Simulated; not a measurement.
# CH2F (doublet): PBE, r2SCAN, PBE0, B3LYP, wB97M-V, B2PLYP, RPA-PBE over vertical spin and charge gaps, cc-pVTZ

How well do these functionals follow the top wave-function level for CH2F (doublet) over vertical spin and charge gaps?

Computed with an electronic-structure code, Gaussian basis. Level: cc-pVTZ, all electrons in the functionals, frozen cores in the correlation of double hybrids and RPA.

The runs, in order: PBE, r2SCAN, PBE0, B3LYP, wB97M-V, B2PLYP, RPA-PBE, at charge 0, doublet; charge 0, quartet; charge 1, singlet; charge 1, triplet.

10 further runs of the same task are left out: 6 for a known fault of the program, 4 set aside as unsound or not needed.

### Step 1. The system

The geometry is a PBE0/def2-TZVP stationary point (not a proven minimum).

4 atoms, charge 0, spin multiplicity 2.

Atoms are counted from 1 here; the program's logs count them from 0.

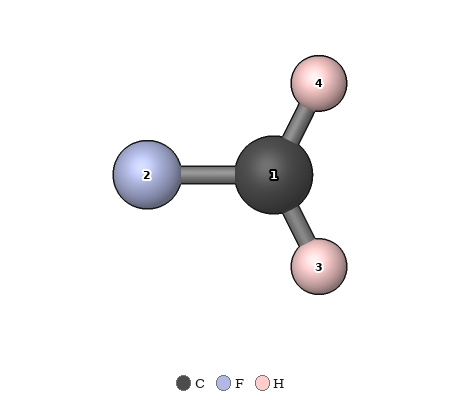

The structure; carbon dark grey, fluorine light blue, hydrogen pink; atoms are numbered from 1 in the order of the file.

No dispersion term is added; wB97M-V holds VV10 nonlocal correlation. B3LYP takes the VWN-RPA correlation.

The geometry shown and the zero of energy belong to the point charge 0, doublet. The yardstick, RCCSDT(Q), and other wave-function levels (R restricted, U unrestricted, valence and pair active spaces) come from earlier runs.

### Step 2. PBE, charge 0, doublet

Contents of in.yaml:

```yaml
crystal:
  periodic: [false, false, false]
  atoms:
    - {symbol: C, position_ang: [0.000000, 0.000000, 0.735382]}
    - {symbol: F, position_ang: [0.000000, 0.000000, -0.593604]}
    - {symbol: H, position_ang: [0.000000, 0.967665, 1.212911]}
    - {symbol: H, position_ang: [0.000000, -0.967666, 1.212911]}
basis:
  gaussian: {orbitals: cc-pVTZ}
magnetization: {spin_polarized: true, initial_magnetization: 1}
hamiltonian: {xc: {name: PBE}}
output: {orbitals: {seedname: orbitals}}
```

Command:

```bash
$ dft run in.yaml --threads 2 --pin off --events-out ev --progress --plain --max-ram 24576MiB --backend cuda --devices 0, --max-vram 18GiB
```

What it wrote:

```text
Functional definition: PBE
  name "PBE"
  cite "Perdew, Burke & Ernzerhof, Phys. Rev. Lett. 77, 3865 (1996) doi:10.1103/PhysRevLett.77.3865"
  parent pbe
  parameter kappa = 0.804
  parameter beta = 0.06672455060314922
  exchange = pbe_x(kappa = kappa, mu = beta*pi^2/3)
  correlation = pbe_c(beta = beta)
430 factors; their error is unknown
mean field evaluation 1: about -3779.1437 eV, gradient 2.3e1 eV
mean field evaluation 2: about -3778.0572 eV, gradient 2.7e1 eV
mean field evaluation 4: about -3781.6523 eV, gradient 2.7e0 eV
mean field evaluation 8: about -3781.6618 eV, gradient 2.1e-2 eV
mean field -3781.66182078 eV, -138.9735086113 hartree, gradient 4.3e-5 eV, S^2 0.753470; 0 other end points of the search recorded, 0 dependent functions left out
reference -3781.66184245 eV, -138.9735094076 hartree; 9, 8 occupied and 79, 80 virtual orbitals, 430 factors
Total energy: -3781.66184245 eV, -138.9735094076 hartree
```

Run time: 4.4 s. Hardware: 1 × H100 (card shared with other runs) with 2 threads of AMD EPYC 7R13, shared host; peak host memory 0.73 GiB.

From the report: ⟨S²⟩ of the determinant 0.753 (pure doublet: 0.75).

### Step 3. PBE, charge 0, quartet

Edit in.yaml of step 2 so:

```diff
@@ -9,3 +9,3 @@
   gaussian: {orbitals: cc-pVTZ}
-magnetization: {spin_polarized: true, initial_magnetization: 1}
+magnetization: {spin_polarized: true, initial_magnetization: 3}
 hamiltonian: {xc: {name: PBE}}
```

Same command.

What it wrote, shortened:

```text
Functional definition: PBE
  name "PBE"
  cite "Perdew, Burke & Ernzerhof, Phys. Rev. Lett. 77, 3865 (1996) doi:10.1103/PhysRevLett.77.3865"
  parent pbe
[...]
430 factors; their error is unknown
[...]
mean field -3771.90536656 eV, -138.6149655319 hartree, gradient 6.8e-6 eV, S^2 3.752815; 3 other end points of the search recorded, 0 dependent functions left out
reference -3771.90539169 eV, -138.6149664554 hartree; 10, 7 occupied and 78, 81 virtual orbitals, 430 factors
Total energy: -3771.90539169 eV, -138.6149664554 hartree
```

Run time: 8.5 s. Hardware: 1 × H100 (card shared with other runs) with 2 threads of AMD EPYC 7R13, shared host; peak host memory 0.74 GiB.

From the report: ⟨S²⟩ of the determinant 3.753 (pure quartet: 3.75).

From charge 0, doublet: +9.756 eV.

### Step 4. PBE, charge 1, singlet

Edit in.yaml of step 3 so:

```diff
@@ -9,3 +9,3 @@
   gaussian: {orbitals: cc-pVTZ}
-magnetization: {spin_polarized: true, initial_magnetization: 3}
+total_charge: 1
 hamiltonian: {xc: {name: PBE}}
```

Command:

```bash
$ dft run in.yaml --threads 1 --pin off --events-out ev --progress --plain --max-ram 4096MiB --backend cpu
```

What it wrote, shortened:

```text
Functional definition: PBE
  name "PBE"
  cite "Perdew, Burke & Ernzerhof, Phys. Rev. Lett. 77, 3865 (1996) doi:10.1103/PhysRevLett.77.3865"
  parent pbe
[...]
430 factors; their error is unknown
[...]
mean field -3772.49192542 eV, -138.6365211723 hartree, gradient 4.3e-6 eV, S^2 0.000000; 0 other end points of the search recorded, 0 dependent functions left out
reference -3772.49194459 eV, -138.6365218768 hartree; 8, 8 occupied and 80, 80 virtual orbitals, 430 factors
Total energy: -3772.49194459 eV, -138.6365218768 hartree
```

Run time: 0.48 s. Hardware: 1 thread of AMD EPYC 7R13, shared host.

From charge 0, doublet: +9.170 eV.

### Step 5. PBE, charge 1, triplet

Edit in.yaml of step 4 so:

```diff
@@ -10,2 +10,3 @@
 total_charge: 1
+magnetization: {spin_polarized: true, initial_magnetization: 2}
 hamiltonian: {xc: {name: PBE}}
```

Command:

```bash
$ dft run in.yaml --threads 2 --pin off --events-out ev --progress --plain --max-ram 24576MiB --backend cuda --devices 0, --max-vram 18GiB
```

What it wrote, shortened:

```text
Functional definition: PBE
  name "PBE"
  cite "Perdew, Burke & Ernzerhof, Phys. Rev. Lett. 77, 3865 (1996) doi:10.1103/PhysRevLett.77.3865"
  parent pbe
[...]
430 factors; their error is unknown
[...]
mean field -3768.31069078 eV, -138.4828636335 hartree, gradient 1.6e-5 eV, S^2 2.002878; 0 other end points of the search recorded, 0 dependent functions left out
reference -3768.31071183 eV, -138.4828644071 hartree; 9, 7 occupied and 79, 81 virtual orbitals, 430 factors
Total energy: -3768.31071183 eV, -138.4828644071 hartree
```

Wall time 5.5 s (1 × H100 (card shared with other runs) with 2 threads of AMD EPYC 7R13, shared host); peak host memory 0.73 GiB.

From the report: ⟨S²⟩ of the determinant 2.003 (pure triplet: 2.00).

From charge 0, doublet: +13.351 eV.

### Step 6. r2SCAN, charge 0, doublet

Edit in.yaml of step 5 so:

```diff
@@ -9,5 +9,4 @@
   gaussian: {orbitals: cc-pVTZ}
-total_charge: 1
-magnetization: {spin_polarized: true, initial_magnetization: 2}
-hamiltonian: {xc: {name: PBE}}
-output: {orbitals: {seedname: orbitals}}
+magnetization: {spin_polarized: true, initial_magnetization: 1}
+hamiltonian: {xc: {name: r2SCAN}}
+output: {forces: true}
```

Same command.

What it wrote:

```text
Functional definition: r2SCAN
  name "r2SCAN"
  cite "Furness, Kaplan, Ning, Perdew & Sun, J. Phys. Chem. Lett. 11, 8208 (2020) doi:10.1021/acs.jpclett.0c02405"
  cite "Furness, Kaplan, Ning, Perdew & Sun, J. Phys. Chem. Lett. 11, 9248 (2020) doi:10.1021/acs.jpclett.0c03077"
  parent r2scan
  parameter k0 = 0.174
  parameter k1 = 0.065
  parameter a1 = 4.9479
  exchange = r2scan_x(k0 = k0, k1 = k1, a1 = a1)
  correlation = r2scan_c
430 factors; their error is unknown
mean field evaluation 1: about -3782.1749 eV, gradient 2.0e1 eV
mean field evaluation 2: about -3782.3430 eV, gradient 1.9e1 eV
mean field evaluation 4: about -3784.0259 eV, gradient 2.1e0 eV
mean field evaluation 8: about -3784.0272 eV, gradient 3.6e-2 eV
mean field -3784.02716165 eV, -139.0604332850 hartree, gradient 6.6e-5 eV, S^2 0.756708; 0 other end points of the search recorded, 0 dependent functions left out
the calculation of the forces begins
reference -3784.02716887 eV, -139.0604335502 hartree; 9, 8 occupied and 79, 80 virtual orbitals, 430 factors
Total energy: -3784.02716887 eV, -139.0604335502 hartree
Atom 0 at     0.000000     0.000000     0.735382 Å, force     0.000000    -0.000000     0.374313 eV/Å
Atom 1 at     0.000000     0.000000    -0.593604 Å, force     0.000000    -0.000000    -0.386589 eV/Å
Atom 2 at     0.000000     0.967665     1.212911 Å, force    -0.000000    -0.012790     0.006138 eV/Å
Atom 3 at     0.000000    -0.967666     1.212911 Å, force    -0.000000     0.012790     0.006138 eV/Å
Dipole moment:    -0.000000    -0.000000     0.251623 e Å
```

Wall time 3 s (1 × H100 (card shared with other runs) with 2 threads of AMD EPYC 7R13, shared host); peak host memory 0.75 GiB.

From the report: ⟨S²⟩ of the determinant 0.757 (pure doublet: 0.75).

### Step 7. r2SCAN, charge 0, quartet

Edit in.yaml of step 6 so:

```diff
@@ -9,3 +9,3 @@
   gaussian: {orbitals: cc-pVTZ}
-magnetization: {spin_polarized: true, initial_magnetization: 1}
+magnetization: {spin_polarized: true, initial_magnetization: 3}
 hamiltonian: {xc: {name: r2SCAN}}
```

The command is unchanged.

What it wrote:

```text
Functional definition: r2SCAN
  name "r2SCAN"
  cite "Furness, Kaplan, Ning, Perdew & Sun, J. Phys. Chem. Lett. 11, 8208 (2020) doi:10.1021/acs.jpclett.0c02405"
  cite "Furness, Kaplan, Ning, Perdew & Sun, J. Phys. Chem. Lett. 11, 9248 (2020) doi:10.1021/acs.jpclett.0c03077"
  parent r2scan
  parameter k0 = 0.174
  parameter k1 = 0.065
  parameter a1 = 4.9479
  exchange = r2scan_x(k0 = k0, k1 = k1, a1 = a1)
  correlation = r2scan_c
430 factors; their error is unknown
mean field evaluation 1: about -3768.4110 eV, gradient 3.3e1 eV
mean field evaluation 2: about -3757.7096 eV, gradient 6.2e1 eV
mean field evaluation 4: about -3773.6008 eV, gradient 7.4e0 eV
mean field evaluation 8: about -3774.1339 eV, gradient 3.6e-1 eV
mean field evaluation 16: about -3774.1238 eV, gradient 3.7e-4 eV
mean field evaluation 32: about -3773.1545 eV, gradient 7.8e0 eV
mean field -3774.12379366 eV, -138.6964912240 hartree, gradient 1.9e-5 eV, S^2 3.757223; 3 other end points of the search recorded, 0 dependent functions left out
the calculation of the forces begins
reference -3774.12380268 eV, -138.6964915555 hartree; 10, 7 occupied and 78, 81 virtual orbitals, 430 factors
Total energy: -3774.12380268 eV, -138.6964915555 hartree
Atom 0 at     0.000000     0.000000     0.735382 Å, force    -0.000000     0.000000    -4.688397 eV/Å
Atom 1 at     0.000000     0.000000    -0.593604 Å, force     0.000000    -0.000000    -2.162559 eV/Å
Atom 2 at     0.000000     0.967665     1.212911 Å, force    -0.000000     4.491428     3.425478 eV/Å
Atom 3 at     0.000000    -0.967666     1.212911 Å, force     0.000000    -4.491428     3.425478 eV/Å
Dipole moment:    -0.000000    -0.000000    -0.471859 e Å
```

Wall time 6 s (1 × H100 (card shared with other runs) with 2 threads of AMD EPYC 7R13, shared host); peak host memory 0.75 GiB.

From the report: ⟨S²⟩ of the determinant 3.757 (pure quartet: 3.75).

From charge 0, doublet: +9.903 eV.

### Step 8. r2SCAN, charge 1, singlet

Edit in.yaml of step 7 so:

```diff
@@ -9,3 +9,3 @@
   gaussian: {orbitals: cc-pVTZ}
-magnetization: {spin_polarized: true, initial_magnetization: 3}
+total_charge: 1
 hamiltonian: {xc: {name: r2SCAN}}
```

Command:

```bash
$ dft run in.yaml --threads 1 --pin off --events-out ev --progress --plain --max-ram 4096MiB --backend cpu
```

What it wrote, shortened:

```text
Functional definition: r2SCAN
  name "r2SCAN"
  cite "Furness, Kaplan, Ning, Perdew & Sun, J. Phys. Chem. Lett. 11, 8208 (2020) doi:10.1021/acs.jpclett.0c02405"
  cite "Furness, Kaplan, Ning, Perdew & Sun, J. Phys. Chem. Lett. 11, 9248 (2020) doi:10.1021/acs.jpclett.0c03077"
  parent r2scan
[...]
430 factors; their error is unknown
[...]
Total energy: -3774.64407106 eV, -138.7156110660 hartree
Atom 0 at     0.000000     0.000000     0.735382 Å, force    -0.000000    -0.000000    -4.940178 eV/Å
Atom 1 at     0.000000     0.000000    -0.593604 Å, force     0.000000    -0.000000     4.753464 eV/Å
Atom 2 at     0.000000     0.967665     1.212911 Å, force    -0.000000     0.550300     0.093357 eV/Å
Atom 3 at     0.000000    -0.967666     1.212911 Å, force    -0.000000    -0.550300     0.093357 eV/Å
Dipole moment:     0.000000    -0.000000     0.742490 e Å
```

Run time: 1.1 s. Hardware: 1 thread of AMD EPYC 7R13, shared host.

From charge 0, doublet: +9.383 eV.

### Step 9. r2SCAN, charge 1, triplet

Edit in.yaml of step 8 so:

```diff
@@ -10,3 +10,3 @@
 total_charge: 1
+magnetization: {spin_polarized: true, initial_magnetization: 2}
 hamiltonian: {xc: {name: r2SCAN}}
-output: {forces: true}
```

Command:

```bash
$ dft run in.yaml --threads 2 --pin off --events-out ev --progress --plain --max-ram 24576MiB --backend cuda --devices 0, --max-vram 18GiB
```

What it wrote, shortened:

```text
Functional definition: r2SCAN
  name "r2SCAN"
  cite "Furness, Kaplan, Ning, Perdew & Sun, J. Phys. Chem. Lett. 11, 8208 (2020) doi:10.1021/acs.jpclett.0c02405"
  cite "Furness, Kaplan, Ning, Perdew & Sun, J. Phys. Chem. Lett. 11, 9248 (2020) doi:10.1021/acs.jpclett.0c03077"
  parent r2scan
[...]
430 factors; their error is unknown
[...]
mean field -3770.54944070 eV, -138.5651361754 hartree, gradient 1.7e-5 eV, S^2 2.006996; 0 other end points of the search recorded, 0 dependent functions left out
reference -3770.54944683 eV, -138.5651364006 hartree; 9, 7 occupied and 79, 81 virtual orbitals, 430 factors
Total energy: -3770.54944683 eV, -138.5651364006 hartree
```

It took 7 s on 1 × H100 (card shared with other runs) with 2 threads of AMD EPYC 7R13, shared host; peak host memory 0.75 GiB.

From the report: ⟨S²⟩ of the determinant 2.007 (pure triplet: 2.00).

From charge 0, doublet: +13.478 eV.

### Step 10. PBE0, charge 0, doublet

Edit in.yaml of step 9 so:

```diff
@@ -9,4 +9,4 @@
   gaussian: {orbitals: cc-pVTZ}
-total_charge: 1
-magnetization: {spin_polarized: true, initial_magnetization: 2}
-hamiltonian: {xc: {name: r2SCAN}}
+magnetization: {spin_polarized: true, initial_magnetization: 1}
+hamiltonian: {xc: {name: PBE0}}
+output: {forces: true, orbitals: {seedname: orbitals}}
```

Same command.

What it wrote, shortened:

```text
Functional definition: PBE0
  name "PBE0"
  cite "Adamo & Barone, J. Chem. Phys. 110, 6158 (1999) doi:10.1063/1.478522"
  cite "Perdew, Burke & Ernzerhof, Phys. Rev. Lett. 77, 3865 (1996) doi:10.1103/PhysRevLett.77.3865"
  parent pbe
[...]
439 factors; their error is unknown
[...]
mean field -3781.81467383 eV, -138.9791258573 hartree, gradient 5.5e-5 eV, S^2 0.754908; 0 other end points of the search recorded, 0 dependent functions left out
[...]
Total energy: -3781.81468953 eV, -138.9791264343 hartree
Atom 0 at     0.000000     0.000000     0.735382 Å, force     0.000000    -0.000000    -0.016402 eV/Å
Atom 1 at     0.000000     0.000000    -0.593604 Å, force    -0.000000    -0.000000     0.014181 eV/Å
Atom 2 at     0.000000     0.967665     1.212911 Å, force    -0.000000    -0.025711     0.001111 eV/Å
Atom 3 at     0.000000    -0.967666     1.212911 Å, force    -0.000000     0.025711     0.001111 eV/Å
Dipole moment:    -0.000000    -0.000000     0.259983 e Å
```

It took 2.4 s on 1 × H100 (card shared with other runs) with 2 threads of AMD EPYC 7R13, shared host; peak host memory 0.76 GiB.

From the report: ⟨S²⟩ of the determinant 0.755 (pure doublet: 0.75).

### Step 11. PBE0, charge 0, quartet

Edit in.yaml of step 10 so:

```diff
@@ -9,3 +9,3 @@
   gaussian: {orbitals: cc-pVTZ}
-magnetization: {spin_polarized: true, initial_magnetization: 1}
+magnetization: {spin_polarized: true, initial_magnetization: 3}
 hamiltonian: {xc: {name: PBE0}}
```

The command is unchanged.

What it wrote, shortened:

```text
Functional definition: PBE0
  name "PBE0"
  cite "Adamo & Barone, J. Chem. Phys. 110, 6158 (1999) doi:10.1063/1.478522"
  cite "Perdew, Burke & Ernzerhof, Phys. Rev. Lett. 77, 3865 (1996) doi:10.1103/PhysRevLett.77.3865"
  parent pbe
[...]
439 factors; their error is unknown
[...]
mean field -3771.59759029 eV, -138.6036549626 hartree, gradient 1.9e-5 eV, S^2 3.755575; 2 other end points of the search recorded, 0 dependent functions left out
[...]
Total energy: -3771.59760944 eV, -138.6036556664 hartree
Atom 0 at     0.000000     0.000000     0.735382 Å, force     0.000000     0.000000    -6.083469 eV/Å
Atom 1 at     0.000000     0.000000    -0.593604 Å, force    -0.000000     0.000000    -0.376383 eV/Å
Atom 2 at     0.000000     0.967665     1.212911 Å, force    -0.000000     4.662591     3.229926 eV/Å
Atom 3 at     0.000000    -0.967666     1.212911 Å, force    -0.000000    -4.662591     3.229926 eV/Å
Dipole moment:     0.000000    -0.000000    -0.466458 e Å
```

Run time: 7.5 s. Hardware: 1 × H100 (card shared with other runs) with 2 threads of AMD EPYC 7R13, shared host; peak host memory 0.77 GiB.

From the report: ⟨S²⟩ of the determinant 3.756 (pure quartet: 3.75).

From charge 0, doublet: +10.217 eV.

### Step 12. PBE0, charge 1, singlet

Edit in.yaml of step 11 so:

```diff
@@ -9,3 +9,3 @@
   gaussian: {orbitals: cc-pVTZ}
-magnetization: {spin_polarized: true, initial_magnetization: 3}
+total_charge: 1
 hamiltonian: {xc: {name: PBE0}}
```

Command:

```bash
$ dft run in.yaml --threads 1 --pin off --events-out ev --progress --plain --max-ram 4096MiB --backend cpu
```

What it wrote, shortened:

```text
Functional definition: PBE0
  name "PBE0"
  cite "Adamo & Barone, J. Chem. Phys. 110, 6158 (1999) doi:10.1063/1.478522"
  cite "Perdew, Burke & Ernzerhof, Phys. Rev. Lett. 77, 3865 (1996) doi:10.1103/PhysRevLett.77.3865"
  parent pbe
[...]
439 factors; their error is unknown
[...]
mean field -3772.48250507 eV, -138.6361749807 hartree, gradient 1.1e-5 eV, S^2 0.000000; 0 other end points of the search recorded, 0 dependent functions left out
[...]
Total energy: -3772.48251901 eV, -138.6361754932 hartree
Atom 0 at     0.000000     0.000000     0.735382 Å, force     0.000000    -0.000000    -5.461149 eV/Å
Atom 1 at     0.000000     0.000000    -0.593604 Å, force    -0.000000    -0.000000     5.224229 eV/Å
Atom 2 at     0.000000     0.967665     1.212911 Å, force    -0.000000     0.566666     0.118460 eV/Å
Atom 3 at     0.000000    -0.967666     1.212911 Å, force    -0.000000    -0.566666     0.118460 eV/Å
Dipole moment:     0.000000    -0.000000     0.761320 e Å
```

Wall time 0.67 s (1 thread of AMD EPYC 7R13, shared host).

From charge 0, doublet: +9.332 eV.

### Step 13. PBE0, charge 1, triplet

Edit in.yaml of step 12 so:

```diff
@@ -10,3 +10,4 @@
 total_charge: 1
+magnetization: {spin_polarized: true, initial_magnetization: 2}
 hamiltonian: {xc: {name: PBE0}}
-output: {forces: true, orbitals: {seedname: orbitals}}
+output: {orbitals: {seedname: orbitals}}
```

Command:

```bash
$ dft run in.yaml --threads 2 --pin off --events-out ev --progress --plain --max-ram 24576MiB --backend cuda --devices 0, --max-vram 18GiB
```

What it wrote, shortened:

```text
Functional definition: PBE0
  name "PBE0"
  cite "Adamo & Barone, J. Chem. Phys. 110, 6158 (1999) doi:10.1063/1.478522"
  cite "Perdew, Burke & Ernzerhof, Phys. Rev. Lett. 77, 3865 (1996) doi:10.1103/PhysRevLett.77.3865"
  parent pbe
[...]
439 factors; their error is unknown
[...]
mean field -3768.13866032 eV, -138.4765416307 hartree, gradient 4.8e-5 eV, S^2 2.005471; 0 other end points of the search recorded, 0 dependent functions left out
reference -3768.13867575 eV, -138.4765421978 hartree; 9, 7 occupied and 79, 81 virtual orbitals, 439 factors
Total energy: -3768.13867575 eV, -138.4765421978 hartree
```

Wall time 8.5 s (1 × H100 (card shared with other runs) with 2 threads of AMD EPYC 7R13, shared host); peak host memory 0.75 GiB.

From the report: ⟨S²⟩ of the determinant 2.005 (pure triplet: 2.00).

From charge 0, doublet: +13.676 eV.

### Step 14. B3LYP, charge 0, doublet

Edit in.yaml of step 13 so:

```diff
@@ -9,5 +9,3 @@
   gaussian: {orbitals: cc-pVTZ}
-total_charge: 1
-magnetization: {spin_polarized: true, initial_magnetization: 2}
-hamiltonian: {xc: {name: PBE0}}
-output: {orbitals: {seedname: orbitals}}
+magnetization: {spin_polarized: true, initial_magnetization: 1}
+hamiltonian: {xc: {name: B3LYP}}
```

The command is unchanged.

What it wrote, shortened:

```text
Functional definition: B3LYP
  name "B3LYP"
  cite "Stephens, Devlin, Chabalowski & Frisch, J. Phys. Chem. 98, 11623 (1994) doi:10.1021/j100096a001"
  cite "Becke, Phys. Rev. A 38, 3098 (1988) doi:10.1103/PhysRevA.38.3098"
  cite "Lee, Yang & Parr, Phys. Rev. B 37, 785 (1988) doi:10.1103/PhysRevB.37.785"
  cite "Vosko, Wilk & Nusair, Can. J. Phys. 58, 1200 (1980) doi:10.1139/p80-159"
[...]
430 factors; their error is unknown
[...]
mean field -3785.87321059 eV, -139.1282743321 hartree, gradient 1.6e-5 eV, S^2 0.754007; 0 other end points of the search recorded, 0 dependent functions left out
reference -3785.87335740 eV, -139.1282797274 hartree; 9, 8 occupied and 79, 80 virtual orbitals, 430 factors
Total energy: -3785.87335740 eV, -139.1282797274 hartree
```

Wall time 3.8 s (1 × H100 (card shared with other runs) with 2 threads of AMD EPYC 7R13, shared host); peak host memory 0.75 GiB.

From the report: ⟨S²⟩ of the determinant 0.754 (pure doublet: 0.75).

### Step 15. B3LYP, charge 0, quartet

Edit in.yaml of step 14 so:

```diff
@@ -9,3 +9,3 @@
   gaussian: {orbitals: cc-pVTZ}
-magnetization: {spin_polarized: true, initial_magnetization: 1}
+magnetization: {spin_polarized: true, initial_magnetization: 3}
 hamiltonian: {xc: {name: B3LYP}}
```

Launched as before.

What it wrote, shortened:

```text
Functional definition: B3LYP
  name "B3LYP"
  cite "Stephens, Devlin, Chabalowski & Frisch, J. Phys. Chem. 98, 11623 (1994) doi:10.1021/j100096a001"
  cite "Becke, Phys. Rev. A 38, 3098 (1988) doi:10.1103/PhysRevA.38.3098"
  cite "Lee, Yang & Parr, Phys. Rev. B 37, 785 (1988) doi:10.1103/PhysRevB.37.785"
  cite "Vosko, Wilk & Nusair, Can. J. Phys. 58, 1200 (1980) doi:10.1139/p80-159"
[...]
430 factors; their error is unknown
[...]
mean field -3775.67220363 eV, -138.7533942410 hartree, gradient 2.3e-5 eV, S^2 3.754941; 3 other end points of the search recorded, 0 dependent functions left out
reference -3775.67236796 eV, -138.7534002800 hartree; 10, 7 occupied and 78, 81 virtual orbitals, 430 factors
Total energy: -3775.67236796 eV, -138.7534002800 hartree
```

Run time: 11 s. Hardware: 1 × H100 (card shared with other runs) with 2 threads of AMD EPYC 7R13, shared host; peak host memory 0.75 GiB.

From the report: ⟨S²⟩ of the determinant 3.755 (pure quartet: 3.75).

From charge 0, doublet: +10.201 eV.

(Part 1 of 3 ends here.)
